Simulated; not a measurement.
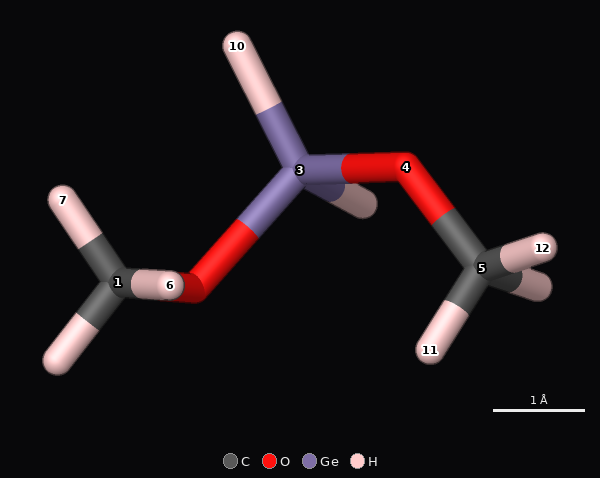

**Figure 1.** The input geometry (stick view, seen at an oblique angle; atoms are numbered from 1 in the order of the input). Sticks mark near contacts. Bond lengths as drawn: C–H 1.09 to 1.10 Å, C–O 1.41 Å, Ge–H 1.53 Å and Ge–O 1.77 Å.

C2H8GeO2: molecular dynamics (part 1 of 4)

- system: C2H8GeO2
- method: RKS PBE-d4/def2-SVP

The geometry comes from this level: PBE0-D4/def2-TZVP. Figures and captions count atoms from 1; the log counts them from 0 in places.

Input:
```yaml
crystal:
  periodic: [false, false, false]
  atoms:
    - {symbol: C, position_ang: [-1.515376, -0.406660, 1.379417]}
    - {symbol: O, position_ang: [-1.040954, 0.745742, 0.720919]}
    - {symbol: Ge, position_ang: [0.708465, 0.947531, 0.518465]}
    - {symbol: O, position_ang: [1.337075, -0.357015, -0.503841]}
    - {symbol: C, position_ang: [0.889422, -0.444303, -1.837512]}
    - {symbol: H, position_ang: [-1.263633, -1.324119, 0.834527]}
    - {symbol: H, position_ang: [-1.115619, -0.492978, 2.398386]}
    - {symbol: H, position_ang: [-2.603184, -0.333433, 1.446440]}
    - {symbol: H, position_ang: [0.854977, 2.306049, -0.178897]}
    - {symbol: H, position_ang: [1.437171, 0.765187, 1.856025]}
    - {symbol: H, position_ang: [-0.188381, -0.636067, -1.897381]}
    - {symbol: H, position_ang: [1.413982, -1.274387, -2.316030]}
    - {symbol: H, position_ang: [1.106655, 0.469753, -2.405719]}
basis:
  gaussian: {orbitals: def2-SVP}
hamiltonian: {xc: {name: PBE}, dispersion: d4}
md: {timestep: 0.5 fs, n_steps: 50, ensemble: nvt_langevin, temperature: 1000, initial_velocities: maxwell_boltzmann, friction: 0.01, seed: 784}
```

Machine: 4 threads of Arm Neoverse V1, 23 GiB of memory available, shared host.

Launch command:
```bash
dft run in.yaml --threads 4 --pin off --events-out ev --progress --plain --max-ram 11315MiB
```

What the program printed:
```
Functional definition: PBE
  name "PBE"
  cite "Perdew, Burke & Ernzerhof, Phys. Rev. Lett. 77, 3865 (1996) doi:10.1103/PhysRevLett.77.3865"
  parent pbe
  parameter kappa = 0.804
  parameter beta = 0.06672455060314922
  exchange = pbe_x(kappa = kappa, mu = beta*pi^2/3)
  correlation = pbe_c(beta = beta)
1417 factors; their error is unknown
mean field evaluation 1: about -62777.3494 eV, gradient 7.5e1 eV
mean field evaluation 2: about -62727.6597 eV, gradient 1.7e2 eV
mean field evaluation 4: about -62788.7833 eV, gradient 1.2e1 eV
mean field evaluation 8: about -62789.0738 eV, gradient 2.9e-1 eV
mean field evaluation 16: about -62789.0057 eV, gradient 4.8e-4 eV
mean field -62789.00573620 eV, -2307.4534008888 hartree, gradient 4.4e-5 eV, S^2 0.000000; 0 other end points of the search recorded, 0 dependent functions left out
the calculation of the forces begins
reference -62789.00577468 eV, -2307.4534023027 hartree; 34, 34 occupied and 94, 94 virtual orbitals, 1417 factors
md step     0: t =     0.00 fs  T =   923.1 K  F+E_penalty+E_count = -62789.25033011 eV  E_kin = 1.551120 eV  (28 SCF iters)
these checks for a lower state are left out or cut short: starts, cluster_reference, orbital_swaps, neighbouring_geometries, increment
1417 factors; their error is unknown
mean field -62788.99010694 eV, -2307.4528265240 hartree, gradient 1.3e-5 eV, S^2 0.000000; 0 other end points of the search recorded, 0 dependent functions left out
the calculation of the forces begins
reference -62788.99014522 eV, -2307.4528279309 hartree; 34, 34 occupied and 94, 94 virtual orbitals, 1417 factors
md step     1: t =     0.50 fs  T =   915.3 K  F+E_penalty+E_count = -62789.23503076 eV  E_kin = 1.538100 eV  (30 SCF iters, 3 dispersion substeps)
[... from here on the SCF iterations and repeated set-up lines of each step are left out, up to the last step ...]
md step     2: t =     1.00 fs  T =   869.7 K  F+E_penalty+E_count = -62789.16739972 eV  E_kin = 1.461456 eV  (30 SCF iters, 3 dispersion substeps)
md step     3: t =     1.50 fs  T =   859.1 K  F+E_penalty+E_count = -62789.05363803 eV  E_kin = 1.443574 eV  (30 SCF iters, 3 dispersion substeps)
md step     4: t =     2.00 fs  T =   789.4 K  F+E_penalty+E_count = -62788.90910092 eV  E_kin = 1.326449 eV  (30 SCF iters, 3 dispersion substeps)
md step     5: t =     2.50 fs  T =   727.5 K  F+E_penalty+E_count = -62788.75323037 eV  E_kin = 1.222422 eV  (30 SCF iters, 3 dispersion substeps)
md step     6: t =     3.00 fs  T =   595.8 K  F+E_penalty+E_count = -62788.60879540 eV  E_kin = 1.001189 eV  (29 SCF iters, 3 dispersion substeps)
md step     7: t =     3.50 fs  T =   536.7 K  F+E_penalty+E_count = -62788.49498331 eV  E_kin = 0.901869 eV  (31 SCF iters, 3 dispersion substeps)
md step     8: t =     4.00 fs  T =   523.6 K  F+E_penalty+E_count = -62788.40961083 eV  E_kin = 0.879916 eV  (29 SCF iters, 3 dispersion substeps)
md step     9: t =     4.50 fs  T =   516.5 K  F+E_penalty+E_count = -62788.35777645 eV  E_kin = 0.867917 eV  (30 SCF iters, 3 dispersion substeps)
md step    10: t =     5.00 fs  T =   504.2 K  F+E_penalty+E_count = -62788.34554951 eV  E_kin = 0.847191 eV  (29 SCF iters, 3 dispersion substeps)
md step    11: t =     5.50 fs  T =   529.1 K  F+E_penalty+E_count = -62788.36147317 eV  E_kin = 0.889108 eV  (30 SCF iters, 3 dispersion substeps)
md step    12: t =     6.00 fs  T =   591.6 K  F+E_penalty+E_count = -62788.38689361 eV  E_kin = 0.994086 eV  (30 SCF iters, 3 dispersion substeps)
md step    13: t =     6.50 fs  T =   653.6 K  F+E_penalty+E_count = -62788.41438697 eV  E_kin = 1.098286 eV  (30 SCF iters, 3 dispersion substeps)
md step    14: t =     7.00 fs  T =   647.3 K  F+E_penalty+E_count = -62788.43636863 eV  E_kin = 1.087672 eV  (31 SCF iters, 3 dispersion substeps)
md step    15: t =     7.50 fs  T =   698.0 K  F+E_penalty+E_count = -62788.43526920 eV  E_kin = 1.172959 eV  (31 SCF iters, 3 dispersion substeps)
md step    16: t =     8.00 fs  T =   714.6 K  F+E_penalty+E_count = -62788.39617435 eV  E_kin = 1.200720 eV  (31 SCF iters, 3 dispersion substeps)
md step    17: t =     8.50 fs  T =   689.1 K  F+E_penalty+E_count = -62788.32650313 eV  E_kin = 1.157898 eV  (31 SCF iters, 3 dispersion substeps)
md step    18: t =     9.00 fs  T =   645.0 K  F+E_penalty+E_count = -62788.24917251 eV  E_kin = 1.083772 eV  (30 SCF iters, 3 dispersion substeps)
md step    19: t =     9.50 fs  T =   641.9 K  F+E_penalty+E_count = -62788.20306332 eV  E_kin = 1.078702 eV  (31 SCF iters, 3 dispersion substeps)
md step    20: t =    10.00 fs  T =   659.5 K  F+E_penalty+E_count = -62788.20617472 eV  E_kin = 1.108283 eV  (30 SCF iters, 3 dispersion substeps)
md step    21: t =    10.50 fs  T =   719.0 K  F+E_penalty+E_count = -62788.26445116 eV  E_kin = 1.208264 eV  (31 SCF iters, 3 dispersion substeps)
md step    22: t =    11.00 fs  T =   757.6 K  F+E_penalty+E_count = -62788.36199029 eV  E_kin = 1.273056 eV  (31 SCF iters, 3 dispersion substeps)
md step    23: t =    11.50 fs  T =   871.7 K  F+E_penalty+E_count = -62788.45706479 eV  E_kin = 1.464807 eV  (31 SCF iters, 3 dispersion substeps)
md step    24: t =    12.00 fs  T =   890.1 K  F+E_penalty+E_count = -62788.51995891 eV  E_kin = 1.495647 eV  (31 SCF iters, 3 dispersion substeps)
md step    25: t =    12.50 fs  T =   919.8 K  F+E_penalty+E_count = -62788.53940191 eV  E_kin = 1.545692 eV  (31 SCF iters, 3 dispersion substeps)
md step    26: t =    13.00 fs  T =   873.6 K  F+E_penalty+E_count = -62788.51847730 eV  E_kin = 1.468012 eV  (31 SCF iters, 3 dispersion substeps)
md step    27: t =    13.50 fs  T =   860.2 K  F+E_penalty+E_count = -62788.47438814 eV  E_kin = 1.445458 eV  (31 SCF iters, 3 dispersion substeps)
md step    28: t =    14.00 fs  T =   822.9 K  F+E_penalty+E_count = -62788.41292550 eV  E_kin = 1.382844 eV  (31 SCF iters, 3 dispersion substeps)
md step    29: t =    14.50 fs  T =   795.0 K  F+E_penalty+E_count = -62788.33675595 eV  E_kin = 1.335919 eV  (31 SCF iters, 3 dispersion substeps)
md step    30: t =    15.00 fs  T =   803.1 K  F+E_penalty+E_count = -62788.25957170 eV  E_kin = 1.349536 eV  (31 SCF iters, 3 dispersion substeps)
md step    31: t =    15.50 fs  T =   790.3 K  F+E_penalty+E_count = -62788.18784262 eV  E_kin = 1.327998 eV  (31 SCF iters, 3 dispersion substeps)
md step    32: t =    16.00 fs  T =   783.3 K  F+E_penalty+E_count = -62788.12384270 eV  E_kin = 1.316312 eV  (31 SCF iters, 3 dispersion substeps)
md step    33: t =    16.50 fs  T =   741.1 K  F+E_penalty+E_count = -62788.07646562 eV  E_kin = 1.245387 eV  (31 SCF iters, 3 dispersion substeps)
md step    34: t =    17.00 fs  T =   769.7 K  F+E_penalty+E_count = -62788.04306180 eV  E_kin = 1.293322 eV  (30 SCF iters, 3 dispersion substeps)
md step    35: t =    17.50 fs  T =   727.7 K  F+E_penalty+E_count = -62788.01699372 eV  E_kin = 1.222895 eV  (31 SCF iters, 3 dispersion substeps)
md step    36: t =    18.00 fs  T =   717.6 K  F+E_penalty+E_count = -62788.00436152 eV  E_kin = 1.205850 eV  (31 SCF iters, 3 dispersion substeps)
md step    37: t =    18.50 fs  T =   745.9 K  F+E_penalty+E_count = -62788.00634207 eV  E_kin = 1.253459 eV  (31 SCF iters, 3 dispersion substeps)
md step    38: t =    19.00 fs  T =   745.3 K  F+E_penalty+E_count = -62788.00634888 eV  E_kin = 1.252358 eV  (30 SCF iters, 3 dispersion substeps)
md step    39: t =    19.50 fs  T =   737.7 K  F+E_penalty+E_count = -62787.99646710 eV  E_kin = 1.239599 eV  (31 SCF iters, 3 dispersion substeps)
md step    40: t =    20.00 fs  T =   744.8 K  F+E_penalty+E_count = -62787.97712430 eV  E_kin = 1.251595 eV  (31 SCF iters, 3 dispersion substeps)
md step    41: t =    20.50 fs  T =   772.4 K  F+E_penalty+E_count = -62787.93583790 eV  E_kin = 1.297932 eV  (31 SCF iters, 3 dispersion substeps)
md step    42: t =    21.00 fs  T =   756.3 K  F+E_penalty+E_count = -62787.88063007 eV  E_kin = 1.270836 eV  (31 SCF iters, 3 dispersion substeps)
md step    43: t =    21.50 fs  T =   769.7 K  F+E_penalty+E_count = -62787.85140372 eV  E_kin = 1.293369 eV  (31 SCF iters, 3 dispersion substeps)
md step    44: t =    22.00 fs  T =   761.9 K  F+E_penalty+E_count = -62787.87330947 eV  E_kin = 1.280267 eV  (31 SCF iters, 3 dispersion substeps)
md step    45: t =    22.50 fs  T =   811.3 K  F+E_penalty+E_count = -62787.93938939 eV  E_kin = 1.363276 eV  (30 SCF iters, 3 dispersion substeps)
md step    46: t =    23.00 fs  T =   890.8 K  F+E_penalty+E_count = -62788.01629030 eV  E_kin = 1.496941 eV  (31 SCF iters, 3 dispersion substeps)
md step    47: t =    23.50 fs  T =   874.0 K  F+E_penalty+E_count = -62788.07254379 eV  E_kin = 1.468713 eV  (31 SCF iters, 3 dispersion substeps)
md step    48: t =    24.00 fs  T =   894.4 K  F+E_penalty+E_count = -62788.09237957 eV  E_kin = 1.502897 eV  (31 SCF iters, 3 dispersion substeps)
md step    49: t =    24.50 fs  T =   919.4 K  F+E_penalty+E_count = -62788.07137317 eV  E_kin = 1.544985 eV  (31 SCF iters, 3 dispersion substeps)
these checks for a lower state are left out or cut short: starts, cluster_reference, orbital_swaps, neighbouring_geometries, increment
1417 factors; their error is unknown
mean field -62787.77445280 eV, -2307.4081520583 hartree, gradient 2.7e-5 eV, S^2 0.000000; 0 other end points of the search recorded, 0 dependent functions left out
the calculation of the forces begins
reference -62787.77448997 eV, -2307.4081534243 hartree; 34, 34 occupied and 94, 94 virtual orbitals, 1417 factors
1417 factors; their error is unknown
mean field evaluation 416: about -62787.1074 eV, gradient 2.0e1 eV
mean field -62787.77445280 eV, -2307.4081520583 hartree, gradient 2.7e-5 eV, S^2 0.000000; 1 other end points of the search recorded, 0 dependent functions left out
the calculation of the forces begins
reference -62787.77448997 eV, -2307.4081534243 hartree; 34, 34 occupied and 94, 94 virtual orbitals, 1417 factors
md step    50: t =    25.00 fs  T =   870.7 K  F+E_penalty+E_count = -62788.02354155 eV  E_kin = 1.463036 eV  (30 SCF iters, 3 dispersion substeps)
```

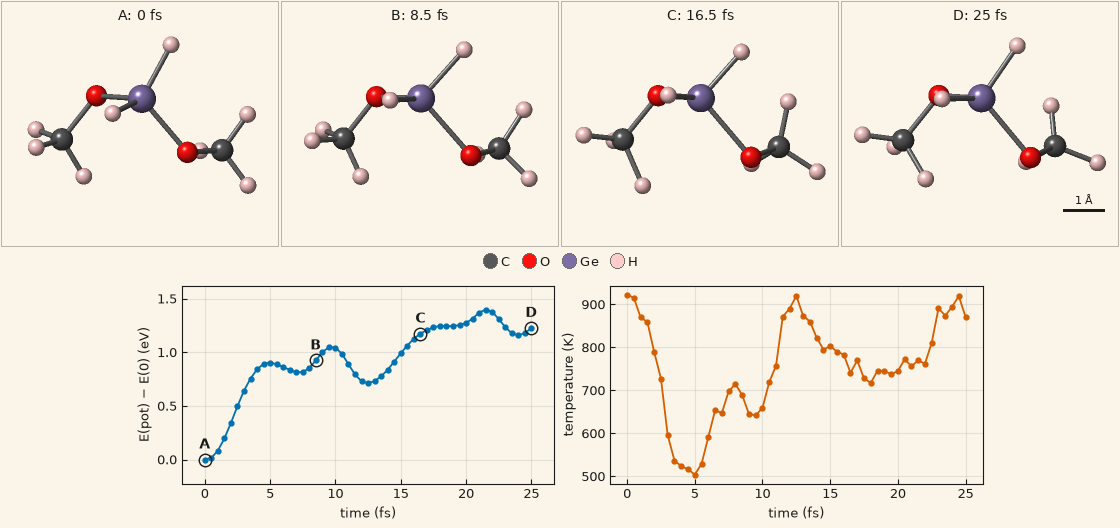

**Figure 2.** Frames of the molecular dynamics (ball-and-stick, seen at a tilt) above the curves, on which the letters mark them. The trajectory kept here has 51 frames over 25 fs. The temperature starts at 923 K, ranges from 504 to 923 K and averages 804 K over the second half. The potential energy ends 1.227 eV above its first value. After an unweighted best fit of the last frame on the first, the root-mean-square displacement is 0.49 Å, and H7 has moved furthest (0.85 Å).

```
Total energy: -62788.02357872 eV, -2307.4173072670 hartree
Atom 0 at    -1.379955    -0.493737     1.260838 Å, force    -1.980774    -0.220056    -2.209491 eV/Å
Atom 1 at    -1.200818     0.859129     0.659321 Å, force     1.495541    -1.154634     0.985585 eV/Å
Atom 2 at     0.725206     1.002509     0.517795 Å, force    -0.346947    -0.440016     0.709139 eV/Å
Atom 3 at     1.322726    -0.468967    -0.380213 Å, force    -0.112002     0.450779    -0.742412 eV/Å
Atom 4 at     0.921169    -0.548791    -1.760857 Å, force    -2.371281    -0.469294     1.141811 eV/Å
Atom 5 at    -1.318773    -1.233489     0.412802 Å, force    -0.741620     0.211458     0.010238 eV/Å
Atom 6 at    -0.520971    -0.875778     1.742472 Å, force     1.623236    -0.075923     1.837844 eV/Å
Atom 7 at    -2.350393    -0.781983     1.874213 Å, force     1.448892     1.378690    -0.964533 eV/Å
Atom 8 at     1.339450     2.335513    -0.232547 Å, force    -0.836000    -0.831875     0.626207 eV/Å
Atom 9 at     1.257380     0.519157     1.982820 Å, force    -0.264678     0.717719    -0.880147 eV/Å
Atom 10 at    -0.176994    -0.122085    -1.837630 Å, force     1.735889    -0.430079    -0.512413 eV/Å
Atom 11 at     0.857027    -1.608903    -2.075970 Å, force    -0.258748    -0.380763     0.390380 eV/Å
Atom 12 at     1.632870    -0.195591    -2.496572 Å, force     0.608493     1.243996    -0.392208 eV/Å
Dipole moment:     0.111405    -0.008174    -0.093412 e Å
```

Trajectory as extended XYZ (Å, eV, eV/Å), 51 frames, from step=0 to step=50:
```
13
Properties=species:S:1:pos:R:3:forces:R:3 step=0 time_fs=0.0 energy=-62789.25033 temperature=923.1
C    -1.5154   -0.4067    1.3794    0.1252   0.3148  -0.1818
O    -1.0410    0.7457    0.7209   -0.4757   0.2525  -0.1172
Ge    0.7085    0.9475    0.5185    0.2940   0.3956   0.2154
O     1.3371   -0.3570   -0.5038    0.3429  -0.4315   0.0199
C     0.8894   -0.4443   -1.8375    0.1230   0.0191   0.3635
H    -1.2636   -1.3241    0.8345    0.1061  -0.5347  -0.2430
H    -1.1156   -0.4930    2.3984    0.1818  -0.1102   0.5612
H    -2.6032   -0.3334    1.4464   -0.5957  -0.0096   0.0663
H     0.8550    2.3060   -0.1789   -0.0014   0.2280  -0.1139
H     1.4372    0.7652    1.8560    0.1340  -0.0496   0.2112
H    -0.1884   -0.6361   -1.8974   -0.5791  -0.1007  -0.1034
H     1.4140   -1.2744   -2.3160    0.2602  -0.4412  -0.3115
H     1.1067    0.4698   -2.4057    0.0846   0.4675  -0.3667
13
Properties=species:S:1:pos:R:3:forces:R:3 step=1 time_fs=0.5 energy=-62789.23503 temperature=915.3
C    -1.5102   -0.4065    1.3767   -0.3336   0.1895  -0.1218
O    -1.0483    0.7445    0.7233   -0.0856   0.4422  -0.2594
Ge    0.7096    0.9477    0.5176   -0.1319   0.3404   0.0278
O     1.3354   -0.3554   -0.5055    0.4142  -0.4448   0.2473
C     0.8914   -0.4465   -1.8315   -0.5977  -0.0238   0.0226
H    -1.2595   -1.3275    0.8343    0.0070  -0.4861  -0.2972
H    -1.1101   -0.5158    2.3919    0.2347  -0.0202   0.6404
H    -2.6047   -0.3092    1.4535   -0.3064  -0.1945   0.0619
H     0.8711    2.3007   -0.1621   -0.0069   0.3919  -0.2352
H     1.4002    0.7830    1.8493    0.3767  -0.1489   0.5840
H    -0.2175   -0.6178   -1.8952    0.2694  -0.0287  -0.0907
H     1.4168   -1.2827   -2.3064    0.1123  -0.3960  -0.2697
H     1.1233    0.4633   -2.4086    0.0479   0.3791  -0.3100
13
Properties=species:S:1:pos:R:3:forces:R:3 step=2 time_fs=1.0 energy=-62789.16740 temperature=869.7
C    -1.5050   -0.4064    1.3743   -0.7747   0.0174  -0.0904
O    -1.0559    0.7432    0.7254    0.3002   0.6385  -0.4043
Ge    0.7106    0.9479    0.5169   -0.5396   0.3131  -0.1923
O     1.3336   -0.3535   -0.5069    0.4902  -0.4652   0.4559
C     0.8936   -0.4488   -1.8255   -1.1743  -0.0005  -0.3546
H    -1.2554   -1.3324    0.8325   -0.0955  -0.3820  -0.3091
H    -1.1050   -0.5368    2.3861    0.2780   0.0629   0.7027
H    -2.6066   -0.2857    1.4583   -0.0260  -0.3869   0.0648
H     0.8892    2.2967   -0.1466   -0.0139   0.5309  -0.3390
H     1.3652    0.7991    1.8430    0.6076  -0.2417   0.9768
H    -0.2467   -0.5980   -1.8925    1.0100  -0.0120  -0.0856
H     1.4224   -1.2902   -2.2980   -0.0564  -0.3348  -0.2101
H     1.1405    0.4568   -2.4140   -0.0057   0.2603  -0.2149
```
